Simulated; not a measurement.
# C: energy over volume and cell shape

Aim: map the energy of C (P6_3/mmc, No. 194; 4 atoms in the cell) over two coordinates, and find its wells, ridges and stiffness.

The COD entry's cell or inner coordinates are ideal or old and differ from later refinements, so a difference from it is no clean test against experiment.

Computed with an electronic-structure code (DFT PBE+D3(BJ), scalar-relativistic, plane waves, PAW, unless a step's input says otherwise).

39 further runs of the same task are left out: 39 set aside as unsound or not needed. Runs told in other sessions of the task aren't counted.

## 1. The structure to begin with

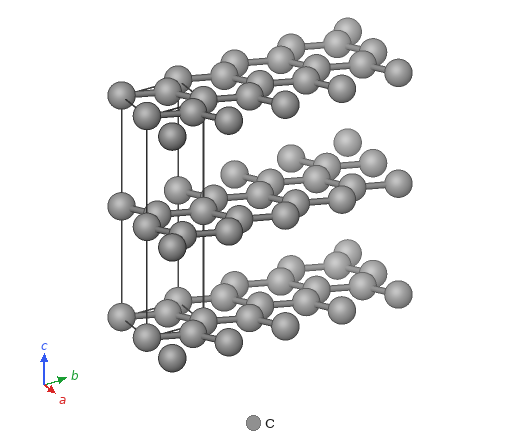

Start, viewed slightly off an axis; carbon grey. 2×4×1 cells are drawn. Atoms on the faces are drawn again on the opposite ones.

Coordinates:

```cif
data_structure
_symmetry_space_group_name_H-M 'P6_3/mmc'
_symmetry_Int_Tables_number 194
_cell_length_a 2.4649
_cell_length_b 2.4649
_cell_length_c 6.7410
_cell_angle_alpha 90.000
_cell_angle_beta 90.000
_cell_angle_gamma 120.000
_cell_volume 35.47
loop_
_atom_site_label
_atom_site_type_symbol
_atom_site_symmetry_multiplicity
_atom_site_Wyckoff_symbol
_atom_site_fract_x
_atom_site_fract_y
_atom_site_fract_z
_atom_site_occupancy
C1 C 2 b 0.00000 0.00000 0.75000 1
C2 C 2 d 0.33333 0.66667 0.75000 1
```

This cell was relaxed beforehand with the same method: volume 8.87 Å³/atom, gap on the mesh none (metal).

## 2. The zero of the map

The input, input.yaml:

```yaml
crystal:
  lattice:
    - [2.4649495834, 0.0, 0.0]
    - [-1.2324747917, 2.1347089583, 0.0]
    - [0.0, 0.0, 6.7410272571]
  atoms:
    - { symbol: C, position: [0.0, 0.0, 0.0024999628] }
    - { symbol: C, position: [0.0, 0.0, 0.5024999628] }
    - { symbol: C, position: [0.3333333333, 0.6666666667, 0.0025000372] }
    - { symbol: C, position: [0.6666666667, 0.3333333333, 0.5025000372] }
basis:
  ecutwfc: 520.0
kpoints:
  mp_grid: { grid: [21, 21, 8] }
hamiltonian:
  xc: pbe
  pseudopotentials: { kind: paw, paw: { folder: soft_1 } }
  dispersion: d3bj
scf:
  occupations: { method: gaussian, width: 0.15 }
output:
  forces: true
  stress: true
  eigenvalues: true
```

Launch:

```console
$ dft run input.yaml --threads 2 --pin off --max-ram 4096MiB --backend cpu --events-out ev --progress --plain --runs-dir out
```

The log of the run, cut to the lines that bear on the results:

```text
Warning: RAYON_NUM_THREADS=2 ignored (pool sized by the plan → 2); use --threads N
[...]
Pseudopotentials: kind: paw
Pseudopotential: C, paw, valence charge 4, recommended cutoff 420 eV (normal), <dir>
Functional definition: PBE
[...]
Crystal: 4 atoms, lattice volume = 35.471 Å³
Basis set: ecut = 520 eV, 979 PW (Γ), exchange–correlation on 40×40×108 points (8 copies of the dense FFT grid, shifted against one another)
Bands: 12, of which v1, the nominal top of the filled ones, is band 8 counted from 1 (7 counted from 0)
Symmetry: 24 space group operations
Space group: P63/mmc (ITA 194), of the structure as read, at distance tolerance 3.3e-5 Å
k-points: 240 of 3528
[...]
SCF iter   1: F=—  HF=-1006.492346 eV  |F-HF|=—  |Δ(HF+E_count)|=         —  Δρ=1.28e-1  dr2=5.05e0  ethr=3.10e-3  ⟨swp⟩=5.4  Hψ=16233  notcnv=0
[...]
SCF iter   7: F=-1004.346639 eV  HF=-1004.346639 eV  |F-HF|=1.03e-10  |Δ(HF+E_count)|=   1.15e-7  Δρ=2.81e-6  dr2=1.89e-9  ethr=3.55e-10  ⟨swp⟩=2.6  Hψ=10955  notcnv=0
[...]
SCF converged after 7 iterations
Free energy (F): -1004.346639 eV
[...]
E sigma→0 (E₀):  -1004.346203 eV
Entropy (-TS):   -0.000872 eV (-0.218 meV/atom)
Fermi energy:    6.945028 eV
[...]
--- Forces (eV/Å), atoms counted from 1 ---
  atom   1  C     -0.00000000    -0.00000000     0.00000000
  atom   2  C      0.00000000     0.00000000     0.00000000
  atom   3  C      0.00000000     0.00000000     0.00000000
  atom   4  C      0.00000000    -0.00000000     0.00000000
[...]
--- Stress (GPa, compression-positive) ---
        0.003258       0.000000       0.000000
        0.000000       0.003258       0.000000
        0.000000       0.000000      -0.003532
  P = ⅓ Tr σ = 0.0010 GPa (0.010 kbar)
--- Band table (eV; the first three rows and the last of 240) ---
  k-point 0: bands = ["-12.7025", "-12.4126", "-1.5503", "0.3694", "3.9324", "3.9324", "3.9499", "3.9499", "11.2007", "15.2941", "15.2941", "15.3441"]
[...]
```

Wall time 5.2 s (2 threads of Arm Neoverse V1, shared host); peak memory 0.39 GiB.

## 3. Setting up the map

The energy is mapped over volume and the cell's shape.

- volume per atom: 9 values from 7.804 to 9.932 Å³
- c/a of the conventional cell: 9 values from 2.280 to 3.281

Nothing else is relaxed (symmetry fixes all fractional coordinates). Energies count from the relaxed crystal. Points are written as (first, second).

Below, 8 of the grid's runs; all are launched alike.

## 4. Point (9.932 Å³, 2.995)

The input, input.yaml:

```yaml
crystal:
  lattice:
    - [2.4833727692, 0.0, 0.0]
    - [-1.2416863846, 2.1506639052, 0.0]
    - [0.0, 0.0, 7.4384464557]
  atoms:
    - { symbol: C, position: [0.0, 0.0, 0.0025] }
    - { symbol: C, position: [0.0, 0.0, 0.5025] }
    - { symbol: C, position: [0.3333333333, 0.6666666667, 0.0025] }
    - { symbol: C, position: [0.6666666667, 0.3333333333, 0.5025] }
basis:
  ecutwfc: 520.0
kpoints:
  mp_grid: { grid: [21, 21, 8] }
hamiltonian:
  xc: pbe
  pseudopotentials: { kind: paw, paw: { folder: soft_1 } }
  dispersion: d3bj
scf:
  occupations: { method: gaussian, width: 0.15 }
output:
  forces: true
  stress: true
  eigenvalues: true
```

Launch:

```console
$ dft run input.yaml --threads 2 --pin off --max-ram 4096MiB --backend cpu --events-out ev --progress --plain --runs-dir out
```

The log of the run, cut to the lines that bear on the results:

```text
Warning: RAYON_NUM_THREADS=2 ignored (pool sized by the plan → 2); use --threads N
[...]
[... 3 set-up lines as earlier in the session ...]
[...]
Crystal: 4 atoms, lattice volume = 39.728 Å³
Basis set: ecut = 520 eV, 1053 PW (Γ), exchange–correlation on 40×40×120 points (8 copies of the dense FFT grid, shifted against one another)
Bands: 12, of which v1, the nominal top of the filled ones, is band 8 counted from 1 (7 counted from 0)
[... 1 set-up line as earlier in the session ...]
Space group: P63/mmc (ITA 194), of the structure as read, at distance tolerance 3.4e-5 Å
k-points: 240 of 3528
[...]
SCF iter   1: F=—  HF=-1006.373041 eV  |F-HF|=—  |Δ(HF+E_count)|=         —  Δρ=1.18e-1  dr2=4.87e0  ethr=3.10e-3  ⟨swp⟩=5.2  Hψ=16296  notcnv=0
[...]
SCF iter   7: F=-1004.306425 eV  HF=-1004.306425 eV  |F-HF|=7.16e-11  |Δ(HF+E_count)|=   5.57e-8  Δρ=3.11e-6  dr2=2.33e-9  ethr=4.73e-10  ⟨swp⟩=2.3  Hψ=10676  notcnv=0
[...]
SCF converged after 7 iterations
Free energy (F): -1004.306425 eV
[...]
E sigma→0 (E₀):  -1004.305945 eV
Entropy (-TS):   -0.000961 eV (-0.240 meV/atom)
Fermi energy:    5.758080 eV
[...]
--- Forces (eV/Å), atoms counted from 1 ---
  atom   1  C      0.00000000    -0.00000000     0.00000000
  atom   2  C     -0.00000000     0.00000000     0.00000000
  atom   3  C     -0.00000000     0.00000000     0.00000000
  atom   4  C      0.00000000    -0.00000000     0.00000000
[...]
--- Stress (GPa, compression-positive) ---
       -8.265523      -0.000000       0.000000
        0.000000      -8.265523       0.000000
        0.000000       0.000000      -1.675827
  P = ⅓ Tr σ = -6.0690 GPa (-60.690 kbar)
--- Band table (eV; the first three rows and the last of 240) ---
  k-point 0: bands = ["-13.6513", "-13.5209", "-2.2549", "-1.1179", "2.7182", "2.7182", "2.7244", "2.7244", "9.4431", "13.9530", "13.9530", "13.9738"]
[...]
```

It took 5.5 s on 2 threads of Arm Neoverse V1, shared host; peak memory 0.4 GiB.

Energy on the map's scale: 10 meV/atom.

## 5. Grid point (8.868 Å³, 2.497)

Changes to input.yaml since step 4:

```diff
@@ -2,5 +2,5 @@
   lattice:
-    - [2.4833727692, 0.0, 0.0]
-    - [-1.2416863846, 2.1506639052, 0.0]
-    - [0.0, 0.0, 7.4384464557]
+    - [2.5408576728, 0.0, 0.0]
+    - [-1.2704288364, 2.2004472921, 0.0]
+    - [0.0, 0.0, 6.3442675233]
   atoms:
```

Launch:

```console
$ dft run input.yaml --threads 2 --pin off --max-ram 4096MiB --backend cpu --events-out ev --progress --plain --runs-dir out
```

The log of the run, cut to the lines that bear on the results:

```text
[...]
SCF converged after 7 iterations
Free energy (F): -1004.075314 eV
[...]
E sigma→0 (E₀):  -1004.074884 eV
Entropy (-TS):   -0.000860 eV (-0.215 meV/atom)
Fermi energy:    6.926731 eV
[...]
--- Forces (eV/Å), atoms counted from 1 ---
  atom   1  C      0.00000000    -0.00000000     0.00000000
  atom   2  C      0.00000000    -0.00000000     0.00000000
  atom   3  C      0.00000000     0.00000000     0.00000000
  atom   4  C     -0.00000000    -0.00000000     0.00000000
[...]
--- Stress (GPa, compression-positive) ---
      -36.575119       0.000000       0.000000
        0.000000     -36.575119       0.000000
        0.000000       0.000000       3.041787
  P = ⅓ Tr σ = -23.3695 GPa (-233.695 kbar)
--- Band table (eV; the first three rows and the last of 240) ---
  k-point 0: bands = ["-12.0736", "-11.5992", "-1.2635", "1.3880", "3.9062", "3.9062", "3.9439", "3.9439", "12.1345", "14.6982", "14.6982", "14.7900"]
[...]
```

It took 5.2 s on 2 threads of Arm Neoverse V1, shared host; peak memory 0.38 GiB.

On the map this point reads 68 meV/atom.

## 6. Point (9.932 Å³, 3.281)

Changes to input.yaml since step 5:

```diff
@@ -2,5 +2,5 @@
   lattice:
-    - [2.5408576728, 0.0, 0.0]
-    - [-1.2704288364, 2.2004472921, 0.0]
-    - [0.0, 0.0, 6.3442675233]
+    - [2.409189324, 0.0, 0.0]
+    - [-1.204594662, 2.0864191571, 0.0]
+    - [0.0, 0.0, 7.9035864963]
   atoms:
```

Launch:

```console
$ dft run input.yaml --threads 2 --pin off --max-ram 4096MiB --backend cpu --events-out ev --progress --plain --runs-dir out
```

The log of the run, cut to the lines that bear on the results:

```text
[...]
SCF converged after 7 iterations
Free energy (F): -1004.133676 eV
[...]
E sigma→0 (E₀):  -1004.133122 eV
Entropy (-TS):   -0.001107 eV (-0.277 meV/atom)
Fermi energy:    5.804667 eV
[...]
--- Forces (eV/Å), atoms counted from 1 ---
  atom   1  C      0.00000000    -0.00000000     0.00000000
  atom   2  C     -0.00000000     0.00000000     0.00000000
  atom   3  C     -0.00000000     0.00000000     0.00000000
  atom   4  C      0.00000000    -0.00000000     0.00000000
[...]
--- Stress (GPa, compression-positive) ---
       28.505510       0.000000       0.000000
        0.000000      28.505510       0.000000
        0.000000       0.000000      -1.927077
  P = ⅓ Tr σ = 18.3613 GPa (183.613 kbar)
--- Band table (eV; the first three rows and the last of 240) ---
  k-point 0: bands = ["-14.3187", "-14.2474", "-2.6620", "-1.9072", "2.8001", "2.8001", "2.8026", "2.8026", "8.8853", "12.9537", "14.6050", "14.6050"]
[...]
```

It took 5.1 s on 2 threads of Arm Neoverse V1, shared host; peak memory 0.4 GiB.

Energy on the map's scale: 53 meV/atom.

## 7. Grid point (9.400 Å³, 2.862)

Changes to input.yaml since step 6:

```diff
@@ -2,5 +2,5 @@
   lattice:
-    - [2.409189324, 0.0, 0.0]
-    - [-1.204594662, 2.0864191571, 0.0]
-    - [0.0, 0.0, 7.9035864963]
+    - [2.4754977044, 0.0, 0.0]
+    - [-1.2377488522, 2.143843899, 0.0]
+    - [0.0, 0.0, 7.08487443]
   atoms:
```

Launch:

```console
$ dft run input.yaml --threads 2 --pin off --max-ram 4096MiB --backend cpu --events-out ev --progress --plain --runs-dir out
```

The log of the run, cut to the lines that bear on the results:

```text
Warning: RAYON_NUM_THREADS=2 ignored (pool sized by the plan → 2); use --threads N
[...]
[... 3 set-up lines as earlier in the session ...]
[...]
Crystal: 4 atoms, lattice volume = 37.600 Å³
Basis set: ecut = 520 eV, 993 PW (Γ), exchange–correlation on 40×40×108 points (8 copies of the dense FFT grid, shifted against one another)
Bands: 12, of which v1, the nominal top of the filled ones, is band 8 counted from 1 (7 counted from 0)
[... 2 set-up lines as earlier in the session ...]
k-points: 240 of 3528
[...]
SCF iter   1: F=—  HF=-1006.432149 eV  |F-HF|=—  |Δ(HF+E_count)|=         —  Δρ=1.22e-1  dr2=4.95e0  ethr=3.10e-3  ⟨swp⟩=5.3  Hψ=16329  notcnv=0
[...]
SCF iter   7: F=-1004.333993 eV  HF=-1004.333993 eV  |F-HF|=6.00e-11  |Δ(HF+E_count)|=   8.44e-8  Δρ=2.83e-6  dr2=1.99e-9  ethr=4.02e-10  ⟨swp⟩=2.3  Hψ=10712  notcnv=0
[...]
SCF converged after 7 iterations
Free energy (F): -1004.333993 eV
[...]
E sigma→0 (E₀):  -1004.333540 eV
Entropy (-TS):   -0.000905 eV (-0.226 meV/atom)
Fermi energy:    6.320564 eV
[...]
--- Forces (eV/Å), atoms counted from 1 ---
  atom   1  C     -0.00000000    -0.00000000    -0.00000000
  atom   2  C     -0.00000000     0.00000000     0.00000000
  atom   3  C      0.00000000    -0.00000000     0.00000000
  atom   4  C     -0.00000000     0.00000000    -0.00000000
[...]
--- Stress (GPa, compression-positive) ---
       -5.070492      -0.000000       0.000000
       -0.000000      -5.070492      -0.000000
        0.000000      -0.000000      -1.178857
  P = ⅓ Tr σ = -3.7733 GPa (-37.733 kbar)
--- Band table (eV; the first three rows and the last of 240) ---
  k-point 0: bands = ["-13.1894", "-12.9936", "-1.9067", "-0.4217", "3.2917", "3.2917", "3.3022", "3.3022", "10.2559", "14.5808", "14.5808", "14.6133"]
[...]
```

It took 5.4 s on 2 threads of Arm Neoverse V1, shared host; peak memory 0.39 GiB.

Energy on the map's scale: 3.2 meV/atom.

(Continued in part 2 of 2.)
